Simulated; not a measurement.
# PbS (Fm-3m): cell relaxations under several functionals in Python

A script is to give cell relaxations under several functionals; the system is PbS (Fm-3m).

The COD entry's cell or inner coordinates are ideal or old and differ from later refinements, so a difference from it is no clean test against experiment.

All numbers are computed with an electronic-structure code, driven from Python. The levels of theory stand in the script.

## (1) The structure

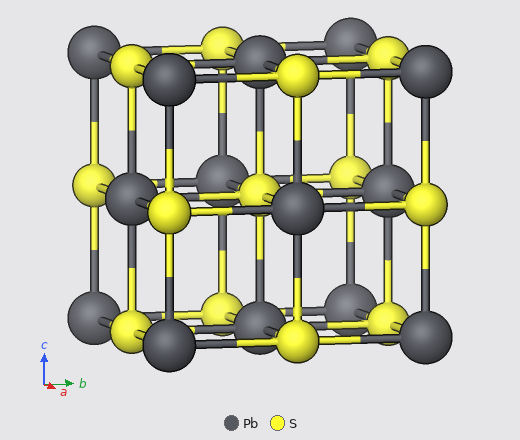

The structure that the script starts from, seen slightly off an axis (lead dark grey, sulfur yellow). The cell is the conventional one. Atoms on cell faces are repeated.

The script holds or builds the structure itself.

## (2) The code

run_lattice.py

```python
"""Relaxed cell of PbS under several functionals."""

import warnings

import dft as az
from ase import Atoms
import numpy as np

def edges_and_angles(cell):
    cell = np.asarray(cell)
    a, b, c = np.linalg.norm(cell, axis=1)
    cosines = cell[1] @ cell[2] / (b * c), cell[0] @ cell[2] / (a * c), cell[0] @ cell[1] / (a * b)
    return (a, b, c, *np.degrees(np.arccos(cosines)))

warnings.simplefilter("ignore", az.DeckWarning)

atoms = Atoms(
    ["Pb", "S"],
    scaled_positions=[
        [0.0, 0.0, 0.0],
        [0.5, 0.5, 0.5],
    ],
    cell=[
        [0.0, 2.96575, 2.96575],
        [2.96575, 0.0, 2.96575],
        [2.96575, 2.96575, 0.0],
    ],
    pbc=True,
)
crystal = az.Crystal.from_ase(atoms)

setup = (
    crystal.calculation()
    .kpoints(6, 6, 6)
    .occupations("Fixed")
    .relax(cell=True, force_tolerance=0.03, max_steps=60)
)

levels = [("pbesol", "none"), ("r2scan", "rvv10"), ("r2scan", "d4")]
print("level            a       b       c    alpha   beta  gamma  V/atom  steps")
for name, dispersion in levels:
    seen = []
    run = setup.functional(name, dispersion=dispersion).session().plan()
    done = run.execute(on_event=lambda e: seen.append(e) if e["event"] == "relax_step" else None)
    cell = done.lattice.cell_ang
    label = name if dispersion == "none" else f"{name}+{dispersion}"
    print("{:13s} {:7.4f} {:7.4f} {:7.4f} {:6.2f} {:6.2f} {:6.2f}".format(label, *edges_and_angles(cell)), f"{abs(np.linalg.det(cell)) / len(done.lattice.sites):7.3f} {len(seen):5d}")
```

## (3) The input behind the calls

The engine receives this input (first run):

```yaml
crystal:
  lattice:
    - [0.0, 2.96575, 2.96575]
    - [2.96575, 0.0, 2.96575]
    - [2.96575, 2.96575, 0.0]
  atoms:
    - { symbol: Pb, position: [0.0, 0.0, 0.0] }
    - { symbol: S, position: [0.5, 0.5, 0.5] }
kpoints:
  mp_grid:
    grid: [6, 6, 6]
hamiltonian:
  xc: pbesol
  dispersion: none
scf:
  occupations:
    method: fixed
relax:
  f_tol: 0.03
  max_steps: 60
  cell: {}
```

## (4) Running it

The run is started by

```bash
$ python run_lattice.py
```

Output:

```text
level            a       b       c    alpha   beta  gamma  V/atom  steps
pbesol         4.1735  4.1735  4.1735  60.00  60.00  60.00  25.702     4
r2scan+rvv10   4.2010  4.2010  4.2010  60.00  60.00  60.00  26.213     4
r2scan+d4      4.2078  4.2078  4.2078  60.00  60.00  60.00  26.341     4
```

It took 33 s on 1 thread of Arm Neoverse V1, shared host; peak memory 0.62 GiB.

## (5) Inputs of later runs

The engine's inputs for the other runs:

Run 2, against run 1:

```diff
@@ -13,2 +13,2 @@
-  xc: pbesol
-  dispersion: none
+  xc: r2scan
+  dispersion: rvv10
```

Run 3, against run 1:

```diff
@@ -13,2 +13,2 @@
-  xc: pbesol
-  dispersion: none
+  xc: r2scan
+  dispersion: d4
```

## (6) The engine's runs

The 3 runs, in the order started:

| run | functional | dispersion | energy (eV/atom) | final volume (Å³/atom) | pressure (GPa) | gap on the mesh (eV) | SCF cycles in all | CPU time (s) |
| --- | --- | --- | --- | --- | --- | --- | --- | --- |
| 1 | pbesol | none | -6320.4639 | 25.70 | -0.01 | 0.19 | 20 | 3 |
| 2 | r2scan | rvv10 | -6412.0877 | 26.21 | 0.00 | 0.59 | 21 | 19 |
| 3 | r2scan | d4 | -6414.1315 | 26.34 | -0.01 | 0.65 | 23 | 9.1 |

Totals hang on method, basis and potentials, so only like runs compare.

## (7) Path of the relaxation of run 1

Relaxation path:

```
step  energy from step 1 (eV/cell)  largest force component (eV/Å)  pressure (GPa)  volume (Å³)
   1                        0.0000                          0.0000           -0.88        52.17
   2                       -0.0015                          0.0000            0.56        50.93
   3                       -0.0022                          0.0000           -0.01        51.40
   4                       -0.0022                          0.0000           -0.01        51.40
```

Step 1 is the start. Step 4 repeats the geometry before it on a plane-wave basis chosen anew for that cell, so its energy need not be comparable with the rows above.

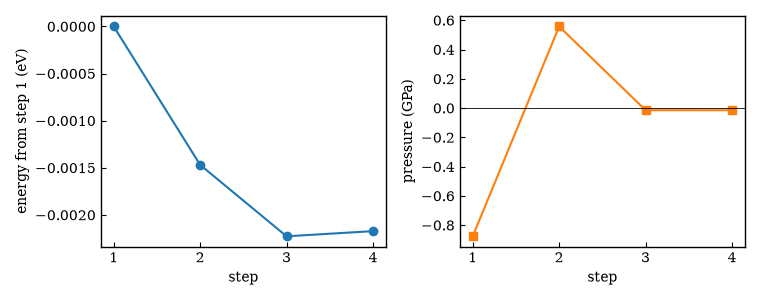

Energy and pressure along the relaxation.

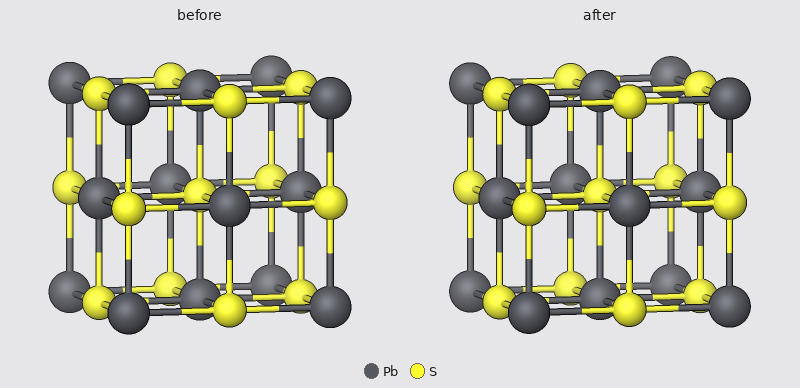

The structure before (left) and after (right) the relaxation, drawn at the same scale. The change is too small to see at this scale.

Lengths and angles in the start's conventional setting:

|  | before | after | change |
| --- | --- | --- | --- |
| a (Å) | 5.931 | 5.902 | -0.5 % |
| b (Å) | 5.931 | 5.902 | -0.5 % |
| c (Å) | 5.931 | 5.902 | -0.5 % |
| volume (Å³/atom) | 26.09 | 25.70 | -1.5 % |
| shortest distance (Å) | 2.966 | 2.951 | -0.5 % |
| space group (0.01 Å) | Fm-3m | Fm-3m | same |

The run keeps the 48 symmetry operations of the start, so it could not have lowered the symmetry.

## (8) How the relaxation of run 3 went

Step by step:

| step | energy from step 1 (eV/cell) | largest force component (eV/Å) | pressure (GPa) | volume (Å³) |
| --- | --- | --- | --- | --- |
| 1 | 0.0000 | 0.0000 | 0.58 | 52.17 |
| 2 | -0.0005 | 0.0000 | -0.36 | 53.01 |
| 3 | -0.0009 | 0.0000 | -0.01 | 52.68 |
| 4 | -0.0009 | 0.0000 | -0.01 | 52.68 |

Step 1 is the start. Step 4 repeats the geometry before it on a plane-wave basis chosen anew for that cell, so its energy need not be comparable with the rows above.

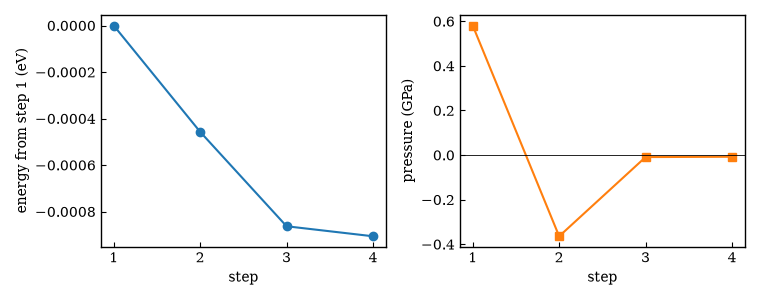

Energy and pressure along the relaxation.

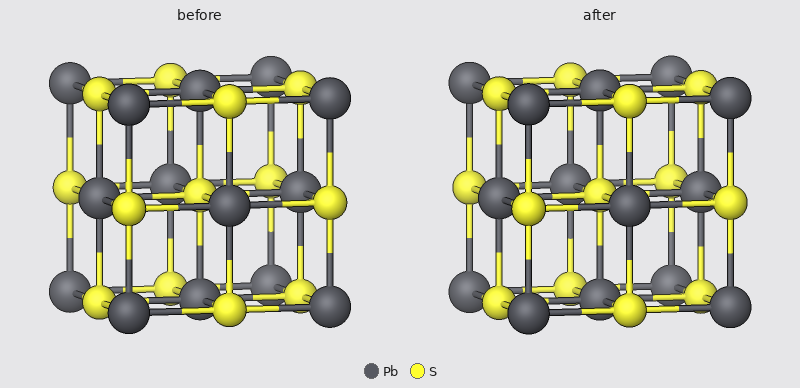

The structure before (left) and after (right) the relaxation, drawn at the same scale. The change is too small to see at this scale.

Lengths and angles in the start's conventional setting:

|  | before | after | change |
| --- | --- | --- | --- |
| a (Å) | 5.931 | 5.951 | +0.3 % |
| b (Å) | 5.931 | 5.951 | +0.3 % |
| c (Å) | 5.931 | 5.951 | +0.3 % |
| volume (Å³/atom) | 26.09 | 26.34 | +1.0 % |
| shortest distance (Å) | 2.966 | 2.975 | +0.3 % |
| space group (0.01 Å) | Fm-3m | Fm-3m | same |

The run keeps the 48 symmetry operations of the start, so it could not have lowered the symmetry.

## (9) Results

```
       quantity                                        value
  runs compared                                            3
 relaxed volume  25.70 (pbesol) to 26.34 Å³/atom (r2scan d4)
gap on the mesh              0.19 (run 1) to 0.65 eV (run 3)
```

In words: From smallest to largest: PBEsol (25.70 Å³ an atom, -1.5 % against the start), r2SCAN+RVV10 (26.21 Å³ an atom, +0.5 % against the start) and r2SCAN+D4 (26.34 Å³ an atom, +1.0 % against the start). The spread is 2.5 % in volume. In run 1, the volume shrank by 1.5 % over 2 moves, and the space group stayed Fm-3m. In run 3, over 2 moves the cell grew by 1.0 % in volume, and the space group stayed Fm-3m. Reading the output:
- Forces vanish by symmetry, so the ions can't move, and the end may be a saddle.
- Edges and angles that the script prints are those of the cell as typed, here a primitive one.
- Of the deposited cell: the entry's cell lengths or inner coordinates differ somewhat from later room-temperature determinations.
- Spin-orbit coupling, which matters for elements this heavy, is left out.
